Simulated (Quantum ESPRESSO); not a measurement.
# Angle-resolved view of the (110) face of bcc W (8-atom slab), part 3 of 5

Wanted: the bands by layer, the work function or ionisation potential, and valence spectra of the (110) face of bcc W (8-atom slab). Spin–orbit coupling is left out of the bands unless a step names it.

From the literature, measured:
- Work function, clean W(110), literature thermionic value: 5.25 eV (thermionic emission (literature); single crystal used for calibration; Literature thermionic value used here to calibrate the spectrometer). Quoted in “Viable thermionic emission from graphene-covered metals”, 2012, arxiv:1204.5260.
- Band energy, binding energy below Fermi level of the linear surface-band crossing at kx = 0.80 A^-1, ky = 0 (a figure caption prints 0.84 eV instead): 0.96 eV (spin-resolved time-of-flight momentum microscopy (ARPES); clean W(110) single-crystal surface; Paper is inconsistent: a figure caption reportedly prints 0.84 eV for this crossing; described as an anomalous surface resonance.). “Spin texture of time-reversal symmetry invariant surface states on W(110)”, 2016, pmc:4942615.
- Relaxation, clean W(110), change of first interlayer spacing d12: -3.1 % (earlier experiment quoted in table; clean W(110) surface; quoted from earlier experiment; caption says percentage is of the bulk lattice constant, not explicitly of the interlayer spacing). Quoted in “Strain relaxation in small adsorbate islands: O on W(110)”, 2008, arxiv:0804.3953.

Quantum ESPRESSO 7.5; DFT, PBEsol, plane waves, ultrasoft GBRV pseudopotentials, scalar-relativistic.

So far, work function, upper face (eV): step 4 (planar potential and vacuum level) 4.92.

## (5) Projected DOS and spectra

projwfc.x splits the states by atom and shell, which the spectra need, since each shell has its own cross section.

Input file projwfc.in:

```
&projwfc
  prefix = 'pes'
  outdir = './tmp'
  filpdos = 'pes'
  ngauss = 0
  degauss = 0.01102
  DeltaE = 0.05
  Emin = -18.32
  Emax = 23.68
/
```

The run is started by

```sh
$ OMP_NUM_THREADS=1 mpirun -n 4 projwfc.x -in projwfc.in > projwfc.out
```

The log of the run:

```text
[banner, memory and clock lines left out]
Program PROJWFC v.7.5 starts

          URL

     ./tmp/pes.save/

     IMPORTANT: XC functional enforced from input :
     Exchange-correlation= PBESOL
                           (   1   4  10   8   0   0   0)
     Any further DFT definition will be discarded
     Please, verify this is what you really want

     negative rho (up, down):  5.114E-01 0.000E+00

     Gaussian broadening (read from input): ngauss,degauss=   0    0.011020

     Calling projwave ....
     one sub-group per band group will be used

     linear algebra parallelized on   4 procs

  Problem Sizes
  natomwfc =          104
  nx       =           52
  nbnd     =           65
  nkstot   =           73
  npwx     =         1587
  nkb      =          208

     Atomic states used for projection
     (read from pseudopotential files):

     state #   1: atom   1 (W  ), wfc  1 (l=0 m= 1)
     state #   2: atom   1 (W  ), wfc  2 (l=1 m= 1)
     state #   3: atom   1 (W  ), wfc  2 (l=1 m= 2)
     state #   4: atom   1 (W  ), wfc  2 (l=1 m= 3)
     state #   5: atom   1 (W  ), wfc  3 (l=2 m= 1)
     state #   6: atom   1 (W  ), wfc  3 (l=2 m= 2)
     state #   7: atom   1 (W  ), wfc  3 (l=2 m= 3)
     state #   8: atom   1 (W  ), wfc  3 (l=2 m= 4)
     state #   9: atom   1 (W  ), wfc  3 (l=2 m= 5)
     state #  10: atom   1 (W  ), wfc  4 (l=0 m= 1)
     state #  11: atom   1 (W  ), wfc  5 (l=1 m= 1)
     state #  12: atom   1 (W  ), wfc  5 (l=1 m= 2)
     state #  13: atom   1 (W  ), wfc  5 (l=1 m= 3)
     state #  14: atom   2 (W  ), wfc  1 (l=0 m= 1)
     state #  15: atom   2 (W  ), wfc  2 (l=1 m= 1)
     state #  16: atom   2 (W  ), wfc  2 (l=1 m= 2)
[...]
state #  97: atom   8 (W  ), wfc  3 (l=2 m= 2)
     state #  98: atom   8 (W  ), wfc  3 (l=2 m= 3)
     state #  99: atom   8 (W  ), wfc  3 (l=2 m= 4)
     state # 100: atom   8 (W  ), wfc  3 (l=2 m= 5)
     state # 101: atom   8 (W  ), wfc  4 (l=0 m= 1)
     state # 102: atom   8 (W  ), wfc  5 (l=1 m= 1)
     state # 103: atom   8 (W  ), wfc  5 (l=1 m= 2)
     state # 104: atom   8 (W  ), wfc  5 (l=1 m= 3)

 k =   0.0000000000  0.0000000000  0.0000000000
==== e(   1) =   -62.49240 eV ====
     psi = 0.267*[#  40]+0.267*[#  53]+0.131*[#  27]+0.131*[#  66]+0.041*[#  14]
          +0.041*[#  79]+0.012*[#  37]+0.012*[#  76]+0.012*[#  24]+0.012*[#  89]
          +0.009*[#  49]+0.009*[#  62]+0.008*[#  36]+0.008*[#  75]+0.006*[#  23]
          +0.006*[#  88]+0.004*[#  10]+0.004*[#  11]+0.004*[# 101]+0.004*[# 102]
          +0.003*[#   1]+0.003*[#  92]+0.003*[#  50]+0.003*[#  63]
    |psi|^2 = 1.000
==== e(   2) =   -62.47085 eV ====
     psi = 0.209*[#  27]+0.209*[#  66]+0.147*[#  14]+0.147*[#  79]+0.054*[#  50]
          +0.054*[#  63]+0.048*[#  40]+0.048*[#  53]+0.011*[#   1]+0.011*[#  92]
          +0.010*[#  11]+0.010*[# 102]+0.007*[#  24]+0.007*[#  89]+0.006*[#  10]
          +0.006*[#  37]+0.006*[#  76]+0.006*[# 101]+0.003*[#  23]+0.003*[#  88]

    |psi|^2 = 1.000
==== e(   3) =   -62.44791 eV ====
     psi = 0.222*[#  14]+0.222*[#  79]+0.109*[#  40]+0.109*[#  53]+0.056*[#  27]
          +0.056*[#  66]+0.052*[#  37]+0.052*[#  76]+0.023*[#  50]+0.023*[#  63]
          +0.018*[#   1]+0.018*[#  92]+0.011*[#  11]+0.011*[# 102]+0.004*[#  10]
          +0.004*[# 101]+0.002*[#  49]+0.002*[#  62]
    |psi|^2 = 1.000
==== e(   4) =   -62.41844 eV ====
     psi = 0.193*[#  14]+0.193*[#  79]+0.163*[#  40]+0.163*[#  53]+0.045*[#  37]
          +0.045*[#  76]+0.035*[#  27]+0.035*[#  66]+0.020*[#   1]+0.020*[#  92]
          +0.016*[#  50]+0.016*[#  63]+0.012*[#  24]+0.012*[#  89]+0.007*[#  11]
          +0.007*[# 102]+0.002*[#  49]+0.002*[#  62]+0.002*[#  10]+0.002*[#  44]
          +0.002*[#  57]+0.002*[# 101]+0.001*[#  18]+0.001*[#  83]+0.001*[#  36]
          +0.001*[#  75]
    |psi|^2 = 1.000
==== e(   5) =   -62.38947 eV ====
     psi = 0.243*[#  27]+0.243*[#  66]+0.129*[#  14]+0.129*[#  79]+0.042*[#  40]
          +0.042*[#  53]+0.026*[#  24]+0.026*[#  89]+0.021*[#  50]+0.021*[#  63]
          +0.019*[#   1]+0.019*[#  92]+0.005*[#  36]+0.005*[#  75]+0.004*[#  31]
          +0.004*[#  70]+0.004*[#  11]+0.004*[# 102]+0.002*[#  37]+0.002*[#  76]
          +0.002*[#  18]+0.002*[#  83]
    |psi|^2 = 1.000
==== e(   6) =   -62.37322 eV ====
     psi = 0.227*[#  40]+0.227*[#  53]+0.178*[#  27]+0.178*[#  66]+0.048*[#  14]
          +0.048*[#  79]+0.016*[#  24]+0.016*[#  89]+0.009*[#   1]+0.009*[#  92]
[...]
+0.001*[#  11]+0.001*[# 102]+0.001*[#  18]+0.001*[#  83]
    |psi|^2 = 1.000
==== e(   7) =   -62.26409 eV ====
     psi = 0.407*[#   1]+0.407*[#  92]+0.042*[#  14]+0.042*[#  79]+0.029*[#  24]
[...]
+0.003*[#  83]
    |psi|^2 = 1.000
==== e(   8) =   -62.26408 eV ====
     psi = 0.406*[#   1]+0.406*[#  92]+0.042*[#  14]+0.042*[#  79]+0.030*[#  24]
[...]
+0.003*[#  83]
    |psi|^2 = 1.000
==== e(   9) =   -27.31326 eV ====
     psi = 0.189*[#  41]+0.189*[#  54]+0.154*[#  28]+0.154*[#  67]+0.101*[#  15]
[...]
+0.001*[# 102]
    |psi|^2 = 1.000
==== e(  10) =   -27.22325 eV ====
     psi = 0.212*[#  15]+0.212*[#  80]+0.143*[#  28]+0.143*[#  67]+0.101*[#   2]
[...]
+0.001*[#  62]
    |psi|^2 = 1.000
==== e(  11) =   -27.05906 eV ====
     psi = 0.179*[#  41]+0.179*[#  54]+0.151*[#  15]+0.151*[#  80]+0.145*[#   2]
[...]
+0.001*[#  88]
    |psi|^2 = 1.000
==== e(  12) =   -26.82612 eV ====
     psi = 0.179*[#  28]+0.179*[#  67]+0.168*[#   2]+0.168*[#  93]+0.101*[#  41]
[...]
|psi|^2 = 1.000
==== e(  13) =   -26.57322 eV ====
     psi = 0.210*[#  28]+0.210*[#  67]+0.171*[#   2]+0.171*[#  93]+0.094*[#  41]
[...]
+0.002*[#  76]
    |psi|^2 = 1.000
==== e(  14) =   -26.45895 eV ====
     psi = 0.203*[#  42]+0.203*[#  55]+0.161*[#  29]+0.161*[#  68]+0.109*[#  16]
[...]
+0.005*[#  38]+0.005*[#  77]+0.004*[#  25]+0.004*[#  90]
    |psi|^2 = 1.000
==== e(  15) =   -26.42472 eV ====
     psi = 0.249*[#  16]+0.249*[#  81]+0.175*[#  29]+0.175*[#  68]+0.032*[#   3]
[...]
+0.006*[#  38]+0.006*[#  77]
    |psi|^2 = 1.000
==== e(  16) =   -26.35978 eV ====
     psi = 0.230*[#  16]+0.230*[#  81]+0.204*[#  42]+0.204*[#  55]+0.043*[#   3]
[...]
+0.003*[#  29]+0.003*[#  68]+0.001*[#  12]+0.001*[# 103]
    |psi|^2 = 1.000
[...]
+0.001*[#  62]
[...]
+0.002*[# 103]
[...]
+0.002*[# 103]
[...]
+0.002*[#  76]
[...]
+0.006*[#  16]+0.006*[#  81]+0.001*[#  12]+0.001*[# 103]
[...]
+0.007*[#  69]
[...]
+0.007*[#  69]
[...]
+0.003*[#  89]+0.001*[#  23]+0.001*[#  88]
[...]
+0.020*[#  65]
[...]
+0.001*[#  38]+0.001*[#  77]
[...]
+0.004*[#  42]+0.004*[#  55]+0.001*[#  38]+0.001*[#  77]
[...]
psi = 0.473*[#   4]+0.473*[#  95]+0.027*[#  13]+0.027*[# 104]
[...]
psi = 0.473*[#   4]+0.473*[#  95]+0.027*[#  13]+0.027*[# 104]
[...]
+0.001*[#   1]+0.001*[#  92]
[...]
+0.001*[#  23]+0.001*[#  88]
[...]
+0.001*[#  60]+0.001*[#  15]+0.001*[#  80]
[...]
+0.005*[#  79]+0.001*[#  21]+0.001*[#  86]
[...]
+0.125*[#  87]+0.027*[#   9]+0.027*[# 100]
[...]
+0.068*[# 100]+0.022*[#  48]+0.022*[#  61]
[...]
+0.095*[# 100]
[...]
+0.121*[#  61]+0.066*[#  22]+0.066*[#  87]
[...]
+0.090*[#  61]
[...]
+0.002*[#  28]+0.001*[#  40]+0.001*[#  53]+0.002*[#  67]
[...]
+0.061*[#  87]+0.024*[#  35]+0.024*[#  74]
[...]
+0.091*[#  74]+0.011*[#  48]+0.011*[#  61]
[...]
+0.123*[#  87]+0.104*[#   9]+0.104*[# 100]
[...]
+0.003*[#  24]+0.003*[#  89]
[...]
+0.002*[#  47]+0.002*[#  60]
[...]
+0.111*[#  84]+0.031*[#   6]+0.031*[#  97]
[...]
+0.088*[#  97]+0.022*[#  45]+0.022*[#  58]
[...]
+0.001*[#  40]+0.001*[#  53]
[...]
+0.002*[#  73]+0.001*[#  18]+0.001*[#  83]
[...]
+0.107*[#  58]+0.040*[#  19]+0.040*[#  84]
[...]
+0.003*[#  89]+0.001*[#  50]+0.001*[#  63]
[...]
+0.002*[#  31]+0.002*[#  70]+0.002*[#  11]+0.002*[# 102]
[...]
+0.001*[#  50]+0.001*[#  63]
[...]
+0.003*[#  11]+0.003*[# 102]+0.002*[#  50]+0.002*[#  63]
[...]
k =   0.0000000000  0.0883883202  0.0000000000
[...]
+0.001*[#  13]+0.001*[# 104]
[...]
+0.001*[#  39]+0.001*[#  78]+0.002*[#  91]
[...]
+0.001*[#  11]+0.001*[# 102]+0.001*[#  18]+0.001*[#  83]
[...]
+0.006*[#  37]+0.006*[#  76]+0.004*[#  24]+0.004*[#  89]
[...]
+0.001*[#  17]+0.001*[#  82]
[...]
+0.005*[#  38]+0.005*[#  77]+0.003*[#  25]+0.003*[#  90]
[...]
+0.005*[#  38]+0.005*[#  77]
[...]
+0.003*[#  29]+0.003*[#  68]+0.001*[#  12]+0.001*[# 103]
[...]
+0.001*[#  62]+0.001*[# 101]
[...]
+0.002*[#   4]+0.002*[#  95]
[...]
+0.006*[#  16]+0.006*[#  81]+0.001*[#  12]+0.001*[# 103]
[...]
+0.001*[#  50]+0.001*[#  63]
[...]
+0.001*[#  76]+0.001*[# 101]
[...]
+0.004*[#  42]+0.004*[#  55]+0.001*[#  38]+0.001*[#  77]
[...]
+0.001*[#  39]+0.001*[#  78]+0.001*[#  15]+0.001*[#  80]
[...]
k =   0.0000000000  0.1767766404  0.0000000000
[...]
k =   0.0000000000  0.2651649606  0.0000000000
[...]
+0.001*[#  76]
[...]
+0.002*[#  62]
[...]
+0.001*[#  33]+0.001*[#  72]+0.001*[#  95]+0.001*[# 102]
[...]
+0.001*[#  88]
[...]
+0.001*[#  74]
[...]
+0.001*[#  49]+0.001*[#  62]+0.001*[#  39]+0.001*[#  78]
[...]
+0.004*[#  64]+0.004*[#  90]+0.004*[#  38]+0.004*[#  77]
[...]
+0.001*[#  74]
[...]
+0.003*[#  28]+0.003*[#  67]+0.001*[#  31]+0.001*[#  70]
[...]
+0.001*[#  37]+0.001*[#  76]+0.001*[#   5]+0.001*[#  96]
[...]
+0.001*[#  89]+0.001*[# 104]
[...]
psi = 0.161*[#  15]+0.161*[#  80]+0.143*[#   4]+0.143*[#  95]+0.087*[#  
[... cut ...]
[...]
+0.002*[#  61]+0.001*[#  78]+0.001*[#  52]+0.001*[#  65]
[...]
+0.002*[#  37]+0.002*[#  76]+0.002*[#  15]+0.002*[#  80]
[...]
+0.001*[#  28]+0.001*[#  43]+0.001*[#  56]+0.001*[#  67]
[...]
+0.001*[#  86]+0.001*[#  91]
[...]
+0.001*[#  23]+0.001*[#  88]
[...]
+0.001*[#  77]
[...]
+0.001*[#  26]+0.001*[#  80]+0.001*[#  91]
[...]
+0.002*[#  44]+0.002*[#  57]
[...]
+0.001*[#  38]+0.001*[#  77]+0.001*[#  90]
[...]
+0.001*[#  10]+0.001*[# 101]
[...]
+0.002*[# 103]+0.001*[#  25]+0.001*[#  90]
[...]
+0.001*[#  74]+0.001*[#  36]+0.001*[#  75]
[...]
+0.002*[#  34]+0.002*[#  73]
[...]
+0.002*[#  18]+0.002*[#  83]
[...]
k =  -0.5000000000  0.6187182402  0.0000000000
[...]
psi = 0.405*[#  40]+0.405*[#  53]+0.038*[#  51]+0.038*[#  64]+0.031*[#  27]
[...]
+0.001*[#  32]+0.001*[#  71]
    |psi|^2 = 1.000
==== e(   2) =   -62.36728 eV ====
     psi = 0.334*[#  40]+0.334*[#  53]+0.118*[#  27]+0.118*[#  66]+0.016*[#  38]
[...]
|psi|^2 = 1.000
==== e(   3) =   -62.36012 eV ====
     psi = 0.359*[#  27]+0.359*[#  66]+0.061*[#  14]+0.061*[#  79]+0.039*[#  40]
[...]
+0.001*[#  23]+0.001*[#  84]+0.001*[#  88]
    |psi|^2 = 1.000
==== e(   4) =   -62.35884 eV ====
     psi = 0.269*[#  27]+0.269*[#  66]+0.139*[#  40]+0.139*[#  53]+0.061*[#  14]
[...]
+0.001*[#  32]+0.001*[#  71]+0.001*[#  88]
    |psi|^2 = 1.000
==== e(   5) =   -62.34841 eV ====
     psi = 0.397*[#  14]+0.397*[#  79]+0.072*[#  27]+0.072*[#  66]+0.008*[#  23]
          +0.008*[#  25]+0.008*[#  88]+0.008*[#  90]+0.005*[#  12]+0.005*[# 103]
          +0.002*[#  40]+0.002*[#  53]+0.002*[#   6]+0.002*[#  97]+0.001*[#  32]
          +0.001*[#  36]+0.001*[#  71]+0.001*[#  75]
    |psi|^2 = 1.000
==== e(   6) =   -62.34836 eV ====
     psi = 0.392*[#  14]+0.392*[#  79]+0.075*[#  27]+0.075*[#  66]+0.008*[#  23]
          +0.007*[#  25]+0.008*[#  88]+0.007*[#  90]+0.005*[#  40]+0.005*[#  53]
          +0.005*[#  12]+0.005*[# 103]+0.002*[#   6]+0.002*[#  97]+0.001*[#  36]
          +0.001*[#  75]+0.001*[#  32]+0.001*[#  71]
    |psi|^2 = 1.000
==== e(   7) =   -62.21253 eV ====
     psi = 0.466*[#   1]+0.466*[#  92]+0.015*[#  12]+0.015*[# 103]+0.008*[#  10]
          +0.008*[# 101]+0.005*[#  25]+0.005*[#  90]+0.002*[#  19]+0.002*[#  84]
          +0.002*[#  14]+0.002*[#  79]+0.001*[#  24]+0.001*[#  89]+0.001*[#   9]
          +0.001*[# 100]
    |psi|^2 = 1.000
==== e(   8) =   -62.21252 eV ====
     psi = 0.466*[#   1]+0.466*[#  92]+0.015*[#  12]+0.015*[# 103]+0.008*[#  10]
          +0.008*[# 101]+0.005*[#  25]+0.005*[#  90]+0.002*[#  19]+0.002*[#  84]
          +0.002*[#  14]+0.002*[#  79]+0.001*[#  24]+0.001*[#  89]+0.001*[#   9]
          +0.001*[# 100]
    |psi|^2 = 1.000
==== e(   9) =   -27.15081 eV ====
     psi = 0.132*[#  16]+0.132*[#  81]+0.094*[#  42]+0.094*[#  55]+0.085
```

The job ended after 8.1 s (4 MPI ranks of Intel Xeon at 2.70GHz, shared host).

This step gave:

* zero of energy: Fermi level
* share of occupied states in no projected shell: 0.0021 of the occupied states in the window
* DOS at the Fermi level: 5.332 states/eV/cell

The DOS has structure finer than the step of the table below, so its rows give means over 1 eV, whole bins alone (the curve runs from -11.3 to -0.0262 eV). Peaks (eV: height): total -4.7: 8.98, -3.2: 13.4, -1.9: 12.2; W 5d -4.6: 6.93, -3.2: 12.3, -1.9: 9.90; W 6p -5.3: 1.16, -4.7: 1.18, -1.9: 2.05, -1.0: 1.57; W 6s -5.8: 1.16, -5.3: 1.06, -4.7: 0.892, -1.5: 0.225.

The DOS by E, zero at the Fermi level; means over each step; values in states/eV/cell:

| E (eV) | total | W 5d | W 6p | W 6s |
| --- | --- | --- | --- | --- |
| -10 | 0.0102 | 0 | 0.00109 | 0.00906 |
| -9 | 0.300 | 0.00205 | 0.0842 | 0.214 |
| -8 | 0.644 | 0.0223 | 0.275 | 0.347 |
| -7 | 1.19 | 0.149 | 0.542 | 0.494 |
| -6 | 4.01 | 2.16 | 0.924 | 0.928 |
| -5 | 7.22 | 5.30 | 1.04 | 0.869 |
| -4 | 5.24 | 4.43 | 0.530 | 0.274 |
| -3 | 11.1 | 10.1 | 0.904 | 0.113 |
| -2 | 10.3 | 8.42 | 1.64 | 0.193 |
| -1 | 5.79 | 4.42 | 1.18 | 0.168 |

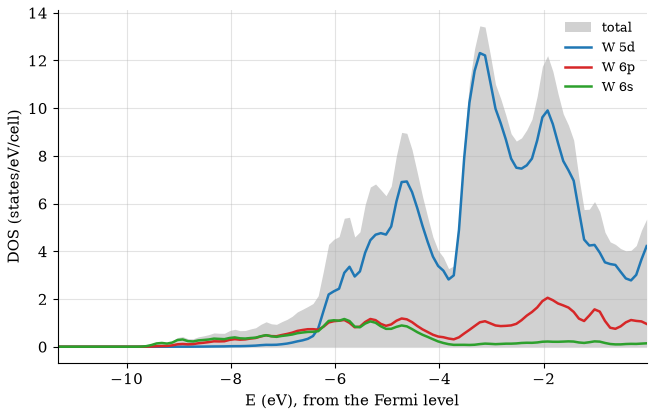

DOS, plotted against E.

This run's widths, added to any smearing of the DOS itself: Gaussian 0.1 eV, Lorentzian 0.2 eV plus 0.03 an eV of depth. The intensity by binding energy, zero at the Fermi level; values in % of the maximum within 13 eV:

| binding energy (eV) | 21.2 eV | 100 eV | 1486.7 eV | 2150 eV | 5950 eV |
| --- | --- | --- | --- | --- | --- |
| -1 | 1.84 | 2.05 | 1.74 | 1.73 | 1.75 |
| 0 | 23.5 | 28.1 | 21.3 | 21.1 | 21.1 |
| 1 | 50.8 | 60.9 | 46.0 | 45.5 | 45.7 |
| 2 | 87.8 | 90.8 | 86.5 | 86.5 | 87.2 |
| 3 | 97.7 | 99.1 | 96.7 | 96.6 | 96.5 |
| 4 | 43.2 | 44.0 | 43.1 | 43.1 | 43.8 |
| 5 | 46.9 | 45.2 | 49.2 | 49.6 | 52.2 |
| 6 | 21.8 | 20.3 | 24.4 | 24.9 | 28.1 |
| 7 | 3.86 | 3.97 | 4.88 | 5.09 | 6.86 |
| 8 | 1.49 | 1.72 | 2.15 | 2.28 | 3.48 |
| 9 | 0.758 | 0.907 | 1.15 | 1.23 | 1.92 |
| 10 | 0.462 | 0.482 | 0.528 | 0.541 | 0.659 |
| 11 | 0.330 | 0.337 | 0.354 | 0.359 | 0.403 |

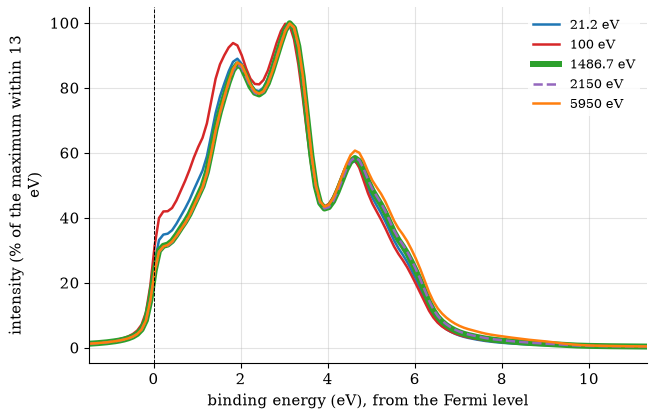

Intensity, plotted against binding energy.

Maxima picked by a test of local sharpness, so broad peaks and shoulders can be missing; peaks within 0.45 eV of a curve's cut are left out. Valence peaks, by row:

| photon energy (eV) | binding energy (eV) | height (% of the maximum within 13 eV) | main shell | its share (%) |
| --- | --- | --- | --- | --- |
| 21.2 | 4.601 | 57.49 | W 5d | 98.91 |
| 21.2 | 3.101 | 100 | W 5d | 99.46 |
| 21.2 | 1.901 | 89.03 | W 5d | 98.9 |
| 100 | 4.551 | 58.17 | W 5d | 97.66 |
| 100 | 3.051 | 100 | W 5d | 99.46 |
| 100 | 1.851 | 93.89 | W 5d | 99.09 |
| 1487 | 4.651 | 58.4 | W 5d | 96.53 |
| 1487 | 3.151 | 100 | W 5d | 99.11 |
| 1487 | 1.951 | 87.34 | W 5d | 98.27 |
| 2150 | 4.651 | 58.61 | W 5d | 96 |
| 2150 | 3.151 | 100 | W 5d | 98.96 |
| 2150 | 1.951 | 87.26 | W 5d | 97.97 |
| 5950 | 4.651 | 60.76 | W 5d | 91.47 |
| 5950 | 3.151 | 100 | W 5d | 97.81 |
| 5950 | 1.951 | 87.93 | W 5d | 95.75 |

(Part 3 of 5 ends here.)

[Logs are printed without paths, hosts, clocks, repeated set-up lines and the standing remarks that a program may print on its own settings, such as how far it seeks lower states.]

[Hosts, paths, dates, database ids (printed as entryN), source tags and the programs' standing remarks are cut or masked in the printed files.]

[Maps of the electrostatic potential energy from the unnamed code leave out the sawtooth potential of an applied field or a dipole correction, so their vacuum need not be flat; work functions include it.]
